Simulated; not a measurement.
C3H3F3: geometry relaxation

System: C3H3F3.
Method: RKS PBE0-D4/def2-TZVP.

The geometry: PBE-D4/def2-SVP start. Figures and captions count atoms from 1; the log counts them from 0 in places.

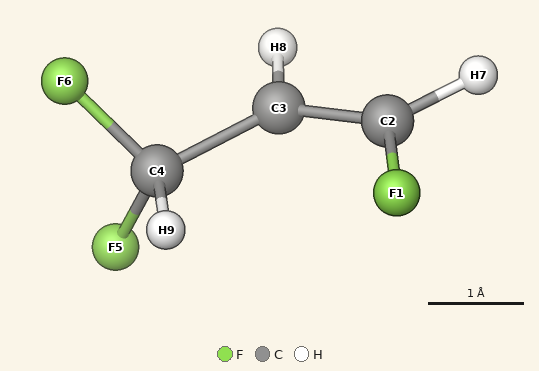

The input geometry (ball-and-stick view, seen at a tilt; atoms are numbered from 1 in the order of the input).

## The input
```yaml
crystal:
  periodic: [false, false, false]
  atoms:
    - {symbol: F, position_ang: [-1.358463, -0.902305, 1.316404]}
    - {symbol: C, position_ang: [-0.086348, -0.476042, 1.329428]}
    - {symbol: C, position_ang: [0.498171, 0.091081, 0.264422]}
    - {symbol: C, position_ang: [-0.189955, 0.310756, -1.042468]}
    - {symbol: F, position_ang: [0.485467, -0.341423, -2.043620]}
    - {symbol: F, position_ang: [-0.182949, 1.646619, -1.357496]}
    - {symbol: H, position_ang: [0.406091, -0.645873, 2.301467]}
    - {symbol: H, position_ang: [1.545505, 0.419254, 0.341097]}
    - {symbol: H, position_ang: [-1.243519, -0.044366, -1.040234]}
basis:
  gaussian: {orbitals: def2-TZVP}
hamiltonian: {xc: pbe0, dispersion: d4}
relax: {f_tol: 0.005, max_steps: 150}
```

Command:
```bash
dft run in.yaml --threads 4 --pin off --events-out ev --progress --plain --max-ram 10444MiB
```

## Log
```
Functional definition: PBE0
  name "PBE0"
  cite "Adamo & Barone, J. Chem. Phys. 110, 6158 (1999) doi:10.1063/1.478522"
  cite "Perdew, Burke & Ernzerhof, Phys. Rev. Lett. 77, 3865 (1996) doi:10.1103/PhysRevLett.77.3865"
  parent pbe
  parameter a = 0.25
  parameter kappa = 0.804
  parameter beta = 0.06672455060314922
  exchange = (1 - a)*pbe_x(kappa = kappa, mu = beta*pi^2/3) + a*exact_x
  correlation = pbe_c(beta = beta)
1140 factors; their error is unknown
mean field evaluation 1: about -11298.9095 eV, gradient 4.6e1 eV
mean field evaluation 2: about -11298.0541 eV, gradient 4.8e1 eV
mean field evaluation 4: about -11302.8565 eV, gradient 2.9e0 eV
mean field evaluation 8: about -11302.8707 eV, gradient 3.6e-2 eV
mean field evaluation 16: about -11302.8948 eV, gradient 5.3e-5 eV
mean field -11302.89482692 eV, -415.3737235119 hartree, gradient 5.3e-5 eV, S^2 0.000000; 0 other end points of the search recorded, 0 dependent functions left out
the calculation of the forces begins
reference -11302.89484944 eV, -415.3737243398 hartree; 24, 24 occupied and 180, 180 virtual orbitals, 1140 factors
relax step   1: F+E_penalty+E_count = -11303.01433222 eV  Δ(F+E_penalty+E_count) = +0.000e0 eV  max|allowed force component| = 6.490e-1 eV/Å  Δτ_max = 0.0000 Å  (27 SCF iters, accepted)
these checks for a lower state are left out or cut short: starts, cluster_reference, orbital_swaps, neighbouring_geometries, increment
1140 factors; their error is unknown
mean field -11302.93577717 eV, -415.3752284060 hartree, gradient 1.2e-5 eV, S^2 0.000000; 0 other end points of the search recorded, 0 dependent functions left out
the calculation of the forces begins
reference -11302.93579955 eV, -415.3752292284 hartree; 24, 24 occupied and 180, 180 virtual orbitals, 1140 factors
relax step   2: F+E_penalty+E_count = -11303.05577802 eV  Δ(F+E_penalty+E_count) = -4.145e-2 eV  max|allowed force component| = 1.935e-1 eV/Å  Δτ_max = 0.0232 Å  (32 SCF iters, accepted)
these checks for a lower state are left out or cut short: starts, cluster_reference, orbital_swaps, neighbouring_geometries, increment
1140 factors; their error is unknown
mean field -11302.93883199 eV, -415.3753406684 hartree, gradient 1.2e-5 eV, S^2 0.000000; 0 other end points of the search recorded, 0 dependent functions left out
the calculation of the forces begins
reference -11302.93885432 eV, -415.3753414892 hartree; 24, 24 occupied and 180, 180 virtual orbitals, 1140 factors
relax step   3: F+E_penalty+E_count = -11303.05897198 eV  Δ(F+E_penalty+E_count) = -3.194e-3 eV  max|allowed force component| = 3.249e-2 eV/Å  Δτ_max = 0.0074 Å  (32 SCF iters, accepted)
these checks for a lower state are left out or cut short: starts, cluster_reference, orbital_swaps, neighbouring_geometries, increment
1140 factors; their error is unknown
mean field evaluation 32: about -11302.9169 eV, gradient 5.4e-1 eV
mean field -11302.93886040 eV, -415.3753417127 hartree, gradient 1.2e-5 eV, S^2 0.000000; 0 other end points of the search recorded, 0 dependent functions left out
the calculation of the forces begins
reference -11302.93888275 eV, -415.3753425338 hartree; 24, 24 occupied and 180, 180 virtual orbitals, 1140 factors
relax step   4: F+E_penalty+E_count = -11303.05899233 eV  Δ(F+E_penalty+E_count) = -2.035e-5 eV  max|allowed force component| = 1.633e-2 eV/Å  Δτ_max = 0.0019 Å  (32 SCF iters, accepted)
these checks for a lower state are left out or cut short: starts, cluster_reference, orbital_swaps, neighbouring_geometries, increment
1140 factors; their error is unknown
mean field -11302.93888884 eV, -415.3753427578 hartree, gradient 1.2e-5 eV, S^2 0.000000; 0 other end points of the search recorded, 0 dependent functions left out
the calculation of the forces begins
reference -11302.93891119 eV, -415.3753435789 hartree; 24, 24 occupied and 180, 180 virtual orbitals, 1140 factors
relax step   5: F+E_penalty+E_count = -11303.05901413 eV  Δ(F+E_penalty+E_count) = -2.181e-5 eV  max|allowed force component| = 5.484e-3 eV/Å  Δτ_max = 0.0012 Å  (32 SCF iters, accepted)
these checks for a lower state are left out or cut short: starts, cluster_reference, orbital_swaps, neighbouring_geometries, increment
1140 factors; their error is unknown
mean field -11302.93889555 eV, -415.3753430042 hartree, gradient 1.2e-5 eV, S^2 0.000000; 0 other end points of the search recorded, 0 dependent functions left out
the calculation of the forces begins
reference -11302.93891789 eV, -415.3753438254 hartree; 24, 24 occupied and 180, 180 virtual orbitals, 1140 factors
relax step   6: F+E_penalty+E_count = -11303.05901596 eV  Δ(F+E_penalty+E_count) = -1.827e-6 eV  max|allowed force component| = 1.466e-3 eV/Å  Δτ_max = 0.0005 Å  (32 SCF iters, accepted)
1140 factors; their error is unknown
mean field evaluation 64: about -11302.9164 eV, gradient 7.6e-1 eV
```

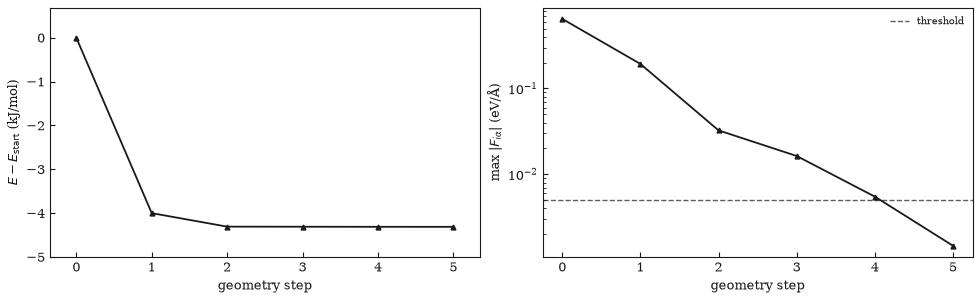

Progress of the relaxation, step by step (the first geometry is step 0 here and step 1 in the log).

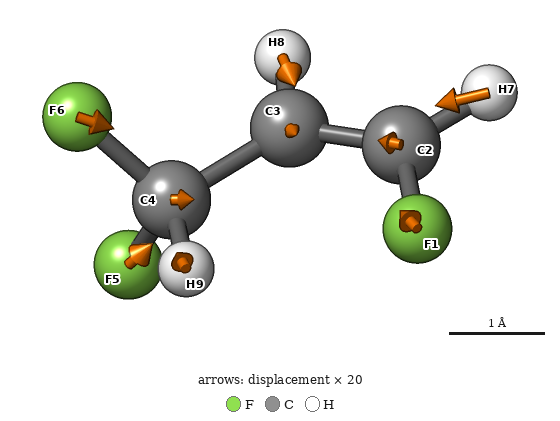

The starting structure with the displacements as orange arrows, magnified 20 times (ball-and-stick view, seen at a tilt). The two geometries are laid on each other by the best rigid fit. Over 5 geometry steps the energy falls by 4.31 kJ/mol. The largest force component goes from 0.65 to 0.0015 eV/Å. The largest move after the best rigid fit is that of H7, 0.030 Å. By element the largest moves are H 0.030 Å, F 0.021 Å, C 0.015 Å. Among the contacts that change: C2–C3 1.341 → 1.320 Å, C4–H9 1.112 → 1.092 Å, C2–H7 1.103 → 1.084 Å, C4–F5 1.373 → 1.361 Å. (Atoms are counted from 1 in the order of the input.)

```
mean field -11302.93889555 eV, -415.3753430042 hartree, gradient 1.2e-5 eV, S^2 0.000000; 1 other end points of the search recorded, 0 dependent functions left out
the calculation of the forces begins
reference -11302.93891789 eV, -415.3753438254 hartree; 24, 24 occupied and 180, 180 virtual orbitals, 1140 factors
Total energy: -11303.05903830 eV, -415.3797581691 hartree
Atom 0 at    -1.342730    -0.894155     1.309794 Å, force    -0.000555    -0.000473     0.000411 eV/Å
Atom 1 at    -0.079439    -0.469590     1.318138 Å, force     0.001466     0.001200     0.000086 eV/Å
Atom 2 at     0.491681     0.087762     0.267146 Å, force    -0.001444    -0.000759     0.000274 eV/Å
Atom 3 at    -0.193148     0.305568    -1.030907 Å, force    -0.000656    -0.000369     0.000211 eV/Å
Atom 4 at     0.480472    -0.335779    -2.024021 Å, force     0.000722    -0.000332    -0.000696 eV/Å
Atom 5 at    -0.181088     1.629360    -1.345151 Å, force     0.000043     0.000973    -0.000034 eV/Å
Atom 6 at     0.404808    -0.636436     2.273054 Å, force     0.000246     0.000093    -0.000522 eV/Å
Atom 7 at     1.522694     0.409954     0.344240 Å, force    -0.000273    -0.000482     0.000476 eV/Å
Atom 8 at    -1.229250    -0.038982    -1.043293 Å, force     0.000451     0.000148    -0.000205 eV/Å
Dipole moment:     0.099249    -0.118323     0.440230 e Å
```

## Trajectory as extended XYZ (Å, eV, eV/Å), 6 frames, from step=1 to step=6
```
9
Properties=species:S:1:pos:R:3:forces:R:3 step=1 energy=-11303.01433
F    -1.3585   -0.9023    1.3164    0.4613   0.1610  -0.0150
C    -0.0863   -0.4760    1.3294    0.4585   0.3043  -0.4239
C     0.4982    0.0911    0.2644   -0.1260  -0.2678   0.6490
C    -0.1900    0.3108   -1.0425   -0.2930  -0.0984  -0.0019
F     0.4855   -0.3414   -2.0436   -0.2699   0.3362   0.3845
F    -0.1829    1.6466   -1.3575    0.0351  -0.5734   0.0721
H     0.4061   -0.6459    2.3015   -0.3120   0.0955  -0.5828
H     1.5455    0.4193    0.3411   -0.5640  -0.1948   0.0102
H    -1.2435   -0.0444   -1.0402    0.6101   0.2374  -0.0921
9
Properties=species:S:1:pos:R:3:forces:R:3 step=2 energy=-11303.05578
F    -1.3465   -0.8953    1.3078    0.1402   0.0457   0.0089
C    -0.0804   -0.4705    1.3202    0.0865   0.0459  -0.0582
C     0.4950    0.0890    0.2676   -0.0482  -0.0532   0.1072
C    -0.1940    0.3057   -1.0319   -0.0144   0.0207  -0.0734
F     0.4812   -0.3380   -2.0286   -0.1001   0.0986   0.1385
F    -0.1819    1.6337   -1.3481   -0.0024  -0.1935   0.0375
H     0.4056   -0.6387    2.2794   -0.0928   0.0205  -0.1455
H     1.5303    0.4124    0.3457   -0.1570  -0.0486  -0.0129
H    -1.2353   -0.0407   -1.0432    0.1882   0.0640  -0.0022
9
Properties=species:S:1:pos:R:3:forces:R:3 step=3 energy=-11303.05897
F    -1.3428   -0.8934    1.3076    0.0054  -0.0037   0.0048
C    -0.0791   -0.4700    1.3175   -0.0073   0.0095   0.0006
C     0.4928    0.0879    0.2674   -0.0165  -0.0054  -0.0065
C    -0.1932    0.3052   -1.0299    0.0224   0.0181  -0.0325
F     0.4796   -0.3364   -2.0242   -0.0063   0.0086   0.0154
F    -0.1819    1.6294   -1.3451    0.0025  -0.0181   0.0075
H     0.4040   -0.6361    2.2728    0.0016  -0.0065   0.0077
H     1.5233    0.4102    0.3447    0.0130   0.0033   0.0003
H    -1.2287   -0.0392   -1.0418   -0.0148  -0.0059   0.0027
9
Properties=species:S:1:pos:R:3:forces:R:3 step=4 energy=-11303.05899
F    -1.3425   -0.8944    1.3085   -0.0032   0.0048   0.0048
C    -0.0798   -0.4684    1.3183    0.0100  -0.0163  -0.0076
C     0.4921    0.0883    0.2674   -0.0080  -0.0004   0.0030
C    -0.1932    0.3054   -1.0304    0.0059   0.0066  -0.0109
F     0.4800   -0.3364   -2.0237   -0.0006   0.0014   0.0038
F    -0.1812    1.6292   -1.3455    0.0002  -0.0019   0.0006
H     0.4047   -0.6374    2.2726   -0.0023   0.0059   0.0041
H     1.5231    0.4102    0.3444    0.0016   0.0019   0.0009
H    -1.2292   -0.0389   -1.0425   -0.0036  -0.0019   0.0013
9
Properties=species:S:1:pos:R:3:forces:R:3 step=5 energy=-11303.05901
F    -1.3427   -0.8941    1.3093   -0.0016  -0.0006   0.0013
C    -0.0795   -0.4695    1.3181    0.0055   0.0016  -0.0012
C     0.4919    0.0879    0.2672   -0.0033  -0.0022   0.0038
C    -0.1932    0.3055   -1.0307   -0.0003   0.0006  -0.0022
F     0.4803   -0.3359   -2.0239    0.0009  -0.0005  -0.0011
F    -0.1812    1.6293   -1.3452    0.0000   0.0013  -0.0002
H     0.4046   -0.6366    2.2730   -0.0006   0.0006  -0.0012
H     1.5229    0.4101    0.3442   -0.0017  -0.0009   0.0004
H    -1.2293   -0.0390   -1.0430    0.0010   0.0002   0.0004
9
Properties=species:S:1:pos:R:3:forces:R:3 step=6 energy=-11303.05902
F    -1.3427   -0.8942    1.3098   -0.0006  -0.0005   0.0004
C    -0.0794   -0.4696    1.3181    0.0015   0.0012   0.0001
C     0.4917    0.0878    0.2671   -0.0014  -0.0008   0.0003
C    -0.1931    0.3056   -1.0309   -0.0007  -0.0004   0.0002
F     0.4805   -0.3358   -2.0240    0.0007  -0.0003  -0.0007
F    -0.1811    1.6294   -1.3452    0.0000   0.0010   0.0000
H     0.4048   -0.6364    2.2731    0.0002   0.0001  -0.0005
H     1.5227    0.4100    0.3442   -0.0003  -0.0005   0.0005
H    -1.2292   -0.0390   -1.0433    0.0005   0.0001  -0.0002
```

## Key numbers

- outcome: converged
- total energy: −11303.0590 eV
- mean-field energy: −11302.9389 eV
- dispersion energy: −0.1201 eV
- SCF solution under orbital rotations: stable
- largest force (length of the vector) at the end: 0.002 eV/Å
- dipole moment: 2.24 D
- hardware: 4 threads of AMD EPYC, 23 GiB of memory available, shared host
- wall time: 16 s (CPU time 55 s)
- peak memory: 0.48 GiB
